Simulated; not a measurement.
**Single-point calculation of SnSe**

- system: SnSe (Pnma, 8 atoms in the cell)
- method: DFT PBE+D3(BJ), scalar-relativistic, plane waves, PAW, no spin polarisation

The structure derives from an entry of the Crystallography Open Database. It belongs to a series of runs on one base structure; here: strain -0.050 along x and y, +0.050 along z, atoms carried along. Figures and captions count atoms from 1; the log counts them from 0 in places.

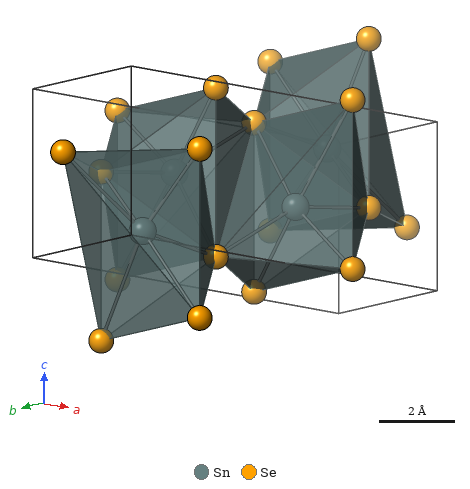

Fig. 1: The structure as given in the input (polyhedral view of the cell of the calculation, seen at an oblique angle; polyhedra are completed across the faces of the cell). An atom can appear more than once, as a periodic image.

## The input
```yaml
crystal:
  lattice:
    - [10.9094347849, 0.0, 0.0]
    - [0.0, 3.9588705154, 0.0]
    - [0.0, 0.0, 4.6078159005]
  atoms:
    - { symbol: Sn, position: [0.1176558967, 0.25, 0.0960558245] }
    - { symbol: Sn, position: [0.8823441033, 0.75, 0.9039441755] }
    - { symbol: Sn, position: [0.3823441033, 0.75, 0.5960558245] }
    - { symbol: Sn, position: [0.6176558967, 0.25, 0.4039441755] }
    - { symbol: Se, position: [0.856994152, 0.25, 0.4769926796] }
    - { symbol: Se, position: [0.143005848, 0.75, 0.5230073204] }
    - { symbol: Se, position: [0.643005848, 0.75, 0.9769926796] }
    - { symbol: Se, position: [0.356994152, 0.25, 0.0230073204] }
basis:
  ecutwfc: 420
kpoints:
  mp_grid: { grid: [4, 8, 8] }
hamiltonian:
  xc: pbe
  dispersion: d3bj
scf:
  occupations: { method: gaussian, width: 0.05 }
output:
  forces: true
  stress: true
  eigenvalues: true
```

Machine: 2 threads of Arm Neoverse V2, 24 GiB of memory available, shared host.

Launch command:
```bash
dft run input.yaml --threads 2 --pin off --max-ram 5120MiB --backend cpu --events-out ev --progress --plain --runs-dir out
```

## What the program printed
```
Engine: dft, aarch64-unknown-linux-gnu
Pseudopotentials: kind: paw
Pseudopotential: Sn, paw, valence charge 14, recommended cutoff 420 eV (normal), Sn.paw
Pseudopotential: Se, paw, valence charge 16, recommended cutoff 420 eV (normal), Se.paw
Functional definition: PBE
  parameter kappa = 0.804
  parameter beta = 0.06672455060314922
  exchange = pbe_x(kappa = kappa, mu = beta*pi^2/3)
  correlation = pbe_c(beta = beta)
Crystal: 8 atoms, lattice volume = 199.007 Å³
Basis set: ecut = 420 eV, 3919 PW (Γ), exchange–correlation on 150×54×64 points (8 copies of the dense FFT grid, shifted against one another)
Bands: 72, of which v1, the nominal top of the filled ones, is band 60 counted from 1 (59 counted from 0)
Symmetry: 8 space group operations
Space group: Pnma (ITA 62), of the structure as read, at distance tolerance 5.8e-5 Å
k-points: 75 of 256
Non-local potential: Sn, projectors of the file, l = 0: 2, l = 1: 2, l = 2: 2, l = 3: 2
Non-local potential: Se, projectors of the file, l = 0: 2, l = 1: 2, l = 2: 3, l = 3: 1
PAW form: soft (Blöchl's): semilocal exchange-correlation on the pseudo side does not see the compensation charge
PAW one-centre angular grid: Sn, 590 points (default); XC on 64 Gauss nodes
PAW one-centre angular grid: Se, 590 points (default); XC on 64 Gauss nodes
Initial density: superposition of atomic densities (neutral atoms: chi_scale 0, normalization atom), corrected by the library's trained network
Initial wavefunctions: pseudopotential atomic-orbital guess
Functional: x = pbe(κ = 0.804, μ = 0.2195149727645171), c = pbe(β = 0.06672455060314922)
SCF iter   1: F=—  HF=-45979.175796 eV  |F-HF|=—  |Δ(HF+E_count)|=         —  Δρ=1.56e-3  dr2=4.50e-3  ethr=1.77e-3  ⟨swp⟩=6.7  Hψ=20655  notcnv=0  defer=49
preconditioner: auto → Resta (q_TF=auto, 2.508 Å⁻¹)  ε∞=2.9  [insulator: Δε(μ)=0.357 eV  Ē_g=16.966 eV  σ=0.050 eV  W_gap=1.00  n_scr=56 (ndim 8)  ℏωp=23.5 eV  f_vac=0.000  D(μ)=0.00/eV (n_scr^D=0)  ε∞_Penn≈2.9]
SCF iter   2: F=—  HF=-45979.173014 eV  |F-HF|=—  |Δ(HF+E_count)|=   2.78e-3  Δρ=8.30e-4  dr2=1.15e-3  ethr=3.75e-6  ⟨swp⟩=2.0  Hψ=10721  notcnv=0  defer=143
SCF iter   3: F=—  HF=-45979.173550 eV  |F-HF|=—  |Δ(HF+E_count)|=   5.36e-4  Δρ=3.07e-4  dr2=1.37e-4  ethr=9.59e-7  ⟨swp⟩=2.0  Hψ=7991  notcnv=0  defer=30
automatic band count: iteration 3 solves 70 bands in place of 72: the levels show a gap, and the empty bands left out lie too high to hold charge; the band table lists the bands solved (type scf.n_extra_bands for more)
SCF iter   4: F=—  HF=-45979.173596 eV  |F-HF|=—  |Δ(HF+E_count)|=   4.66e-5  Δρ=1.10e-4  dr2=2.21e-5  ethr=1.14e-7  ⟨swp⟩=2.0  Hψ=9471  notcnv=0  defer=30
SCF iter   5: F=—  HF=-45979.173609 eV  |F-HF|=—  |Δ(HF+E_count)|=   1.30e-5  Δρ=2.21e-5  dr2=1.11e-6  ethr=1.84e-8  ⟨swp⟩=2.0  Hψ=7971  notcnv=0  defer=30
SCF iter   6: F=—  HF=-45979.173609 eV  |F-HF|=—  |Δ(HF+E_count)|=   4.05e-8  Δρ=8.79e-6  dr2=1.61e-7  ethr=9.23e-10  ⟨swp⟩=2.0  Hψ=9471  notcnv=0  defer=30
SCF iter   7: F=-45979.173609 eV  HF=-45979.173609 eV  |F-HF|=5.41e-9  |Δ(HF+E_count)|=   1.45e-7  Δρ=2.00e-6  dr2=8.76e-9  ethr=8.33e-11  ⟨swp⟩=8.9  Hψ=19948  notcnv=0
SCF 1 converged in 7 iterations: F = -45979.173609 eV  dr2 = 8.76e-9
  greatest PAW one-centre occupation: 1.000 electrons in one spin orbital (limit 2), on the Se atom at site 7 (counted from 0), in its partial waves of l = 2
```

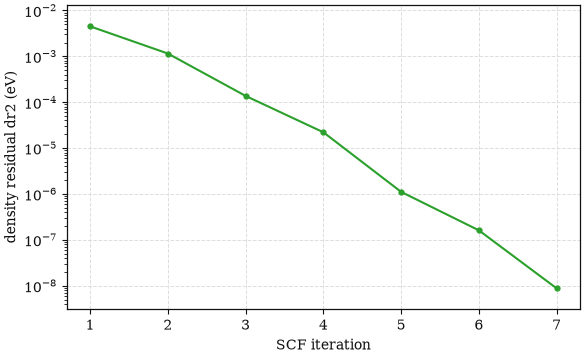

Fig. 2: Convergence of the self-consistent field: density residual dr2 against the SCF iteration. The residual falls at every step.

```
SCF converged after 7 iterations
Free energy (F): -45979.173609 eV
Harris-Foulkes:  -45979.173609 eV  (|F-HF|=5.41e-9)
Internal energy: -45979.173609 eV  (E = F + TS)
E sigma→0 (E₀):  -45979.173609 eV
Fermi energy:    10.362327 eV
--- Per-component energies (eV) ---
  E_band       = -1766.801930
  E_kinetic    = 1224.298337
  E_local      = -12735.855510  (includes V_loc(G=0)·N_el)
  E_nonlocal   = -2513.630006
  E_hartree    = 6785.938000
  E_xc         = -1953.356438
  E_vxc        = -784.080538  (∫ρ·V_xc dr)
  E_paw        = -24180.937721  (= ΣΔE_a)
  E_vpaw       = -529.405672  (= ΣTr[D̂ρ^β])
  E_aug_tail   = -0.002370  (compensation charges beyond the density's cutoff)
  E_ewald      = -12602.515258
  E_disp       = -3.112644  (pairwise vdW)
  E_smearing   = -0.000000  (= −TS)
  E_closure    = 0.000000  (closes the sum)
  Σ components = -45979.173609   (vs F -45979.173609, Δ=0.00e0)
--- Forces (eV/Å), atoms counted from 1 ---
  atom   1  Sn    -0.48219130     0.00000000     0.14248686
  atom   2  Sn     0.48219130     0.00000000    -0.14248686
  atom   3  Sn     0.48219130     0.00000000     0.14248686
  atom   4  Sn    -0.48219130     0.00000000    -0.14248686
  atom   5  Se     0.55515458     0.00000000     0.17387980
  atom   6  Se    -0.55515458     0.00000000    -0.17387980
  atom   7  Se    -0.55515458     0.00000000     0.17387980
  atom   8  Se     0.55515458     0.00000000    -0.17387980
  max |Σ_I F_I| component: 1.11e-16 eV/Å
--- Stress (GPa, compression-positive) ---
        7.959603       0.000000       0.000000
        0.000000       3.159203       0.000000
        0.000000       0.000000      -0.046541
  P = ⅓ Tr σ = 3.6908 GPa (36.908 kbar)
--- Band table (eV; the first three rows and the last of 75) ---
  k-point 0: bands = ["-37.4198", "-37.4197", "-37.4195", "-37.4194", "-37.4163", "-37.4161", "-37.4161", "-37.4160", "-37.4135", "-37.4133", "-37.4132", "-37.4130", "-37.3928", "-37.3927", "-37.3926", "-37.3925", "-37.3924", "-37.3923", "-37.3921", "-37.3920", "-11.3579", "-11.3390", "-11.3298", "-11.3226", "-11.3201", "-11.3192", "-11.3147", "-11.3126", "-11.3068", "-11.3048", "-11.3032", "-11.3024", "-11.2824", "-11.2795", "-11.2539", "-11.2519", "-11.2398", "-11.2380", "-11.2260", "-11.2157", "-4.1453", "-3.6924", "-2.9334", "-2.2672", "2.3213", "3.6643", "4.1856", "4.8203", "4.9840", "6.0287", "6.1181", "6.7767", "6.8852", "7.5113", "7.9242", "8.0973", "8.8937", "8.9360", "9.2238", "9.7428", "11.0008", "13.1453", "13.1947", "13.2930", "13.4334", "13.4546", "14.1252", "14.6457", "14.7681", "14.8761"]
  k-point 1: bands = ["-37.4198", "-37.4197", "-37.4195", "-37.4194", "-37.4163", "-37.4162", "-37.4161", "-37.4160", "-37.4135", "-37.4133", "-37.4132", "-37.4130", "-37.3928", "-37.3927", "-37.3926", "-37.3925", "-37.3924", "-37.3923", "-37.3921", "-37.3920", "-11.3568", "-11.3393", "-11.3291", "-11.3224", "-11.3209", "-11.3200", "-11.3144", "-11.3128", "-11.3053", "-11.3048", "-11.3029", "-11.3016", "-11.2828", "-11.2797", "-11.2542", "-11.2508", "-11.2406", "-11.2386", "-11.2255", "-11.2161", "-4.0785", "-3.6308", "-2.9312", "-2.2992", "2.0466", "3.5238", "3.7601", "4.5813", "4.9195", "6.1116", "6.6429", "6.9803", "7.3884", "7.5961", "8.0749", "8.1520", "8.7107", "8.9517", "9.4870", "9.7496", "11.0642", "12.5308", "12.9051", "13.3160", "13.3764", "13.4531", "14.2168", "14.3894", "14.4744", "14.8697"]
  k-point 2: bands = ["-37.4197", "-37.4196", "-37.4195", "-37.4194", "-37.4162", "-37.4162", "-37.4161", "-37.4160", "-37.4135", "-37.4133", "-37.4132", "-37.4131", "-37.3928", "-37.3927", "-37.3927", "-37.3925", "-37.3924", "-37.3923", "-37.3921", "-37.3920", "-11.3537", "-11.3403", "-11.3275", "-11.3229", "-11.3221", "-11.3219", "-11.3138", "-11.3131", "-11.3049", "-11.3042", "-11.3011", "-11.2974", "-11.2841", "-11.2806", "-11.2540", "-11.2487", "-11.2429", "-11.2401", "-11.2243", "-11.2171", "-3.8882", "-3.4545", "-2.9536", "-2.4070", "1.5857", "2.8447", "3.2266", "4.1998", "4.9565", "6.5683", "7.2528", "7.3708", "7.8367", "8.1811", "8.2705", "8.4614", "8.7497", "8.9548", "9.7024", "10.0913", "11.3780", "11.5767", "12.1960", "12.4478", "13.3170", "13.3227", "13.6788", "13.9073", "14.7476", "14.8418"]
  k-point 74: bands = ["-37.4195", "-37.4195", "-37.4195", "-37.4195", "-37.4162", "-37.4162", "-37.4162", "-37.4162", "-37.4132", "-37.4132", "-37.4132", "-37.4132", "-37.3925", "-37.3925", "-37.3925", "-37.3925", "-37.3922", "-37.3922", "-37.3922", "-37.3922", "-11.3466", "-11.3466", "-11.3466", "-11.3466", "-11.3116", "-11.3116", "-11.3116", "-11.3116", "-11.2966", "-11.2966", "-11.2966", "-11.2966", "-11.2660", "-11.2660", "-11.2660", "-11.2660", "-11.2292", "-11.2292", "-11.2292", "-11.2292", "-2.6238", "-2.6238", "-2.6238", "-2.6238", "3.1576", "3.1576", "3.1576", "3.1576", "5.1638", "5.1638", "5.1638", "5.1638", "6.0498", "6.0498", "6.0498", "6.0498", "8.6288", "8.6288", "8.6288", "8.6288", "12.6924", "12.6924", "12.6924", "12.6924", "14.4910", "14.4910", "14.4910", "14.4910", "16.6257", "16.6257"]
```

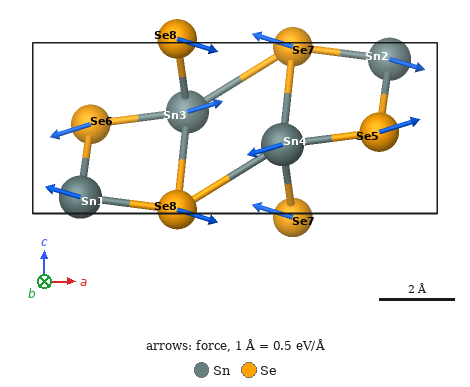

Fig. 3: Forces on the atoms as blue arrows (ball-and-stick view of the cell of the calculation, along the b axis; atoms are numbered from 1 in the order of the input). The largest act on all 4 Se atoms (0.58 eV/Å); all 4 Sn atoms (0.50 eV/Å). The geometry is not a stationary point of this energy.

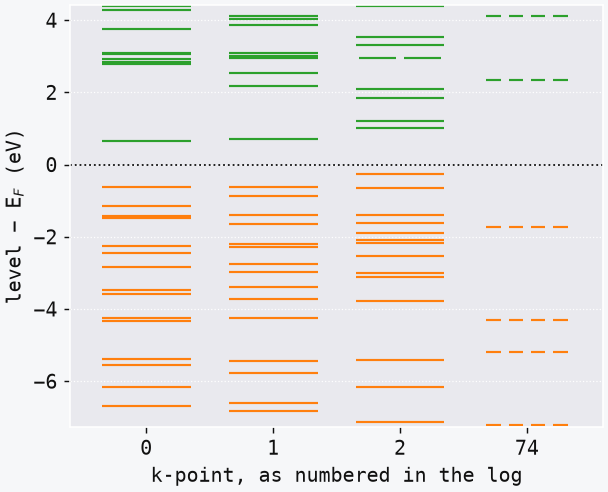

Fig. 4: Kohn–Sham levels near the Fermi level (dotted) at the few k-points that the log prints; levels within 0.02 eV of each other stand side by side. Among these points the highest filled and lowest empty levels are 0.91 eV apart; the gap on the full mesh, 0.36 eV, has an edge at a point that isn't printed.

## Results in brief

- outcome: converged
- space group (tolerance 0.01 Å): Pnma (62)
- electrons treated: 120
- free energy: −45979.1736 eV
- Fermi energy: 10.362 eV
- gap on the k-point mesh: 0.36 eV
- pressure: 3.69 GPa
- largest force (length of the vector): 0.582 eV/Å
- wall time: 30 s (CPU time 60 s)
- peak memory: 0.97 GiB
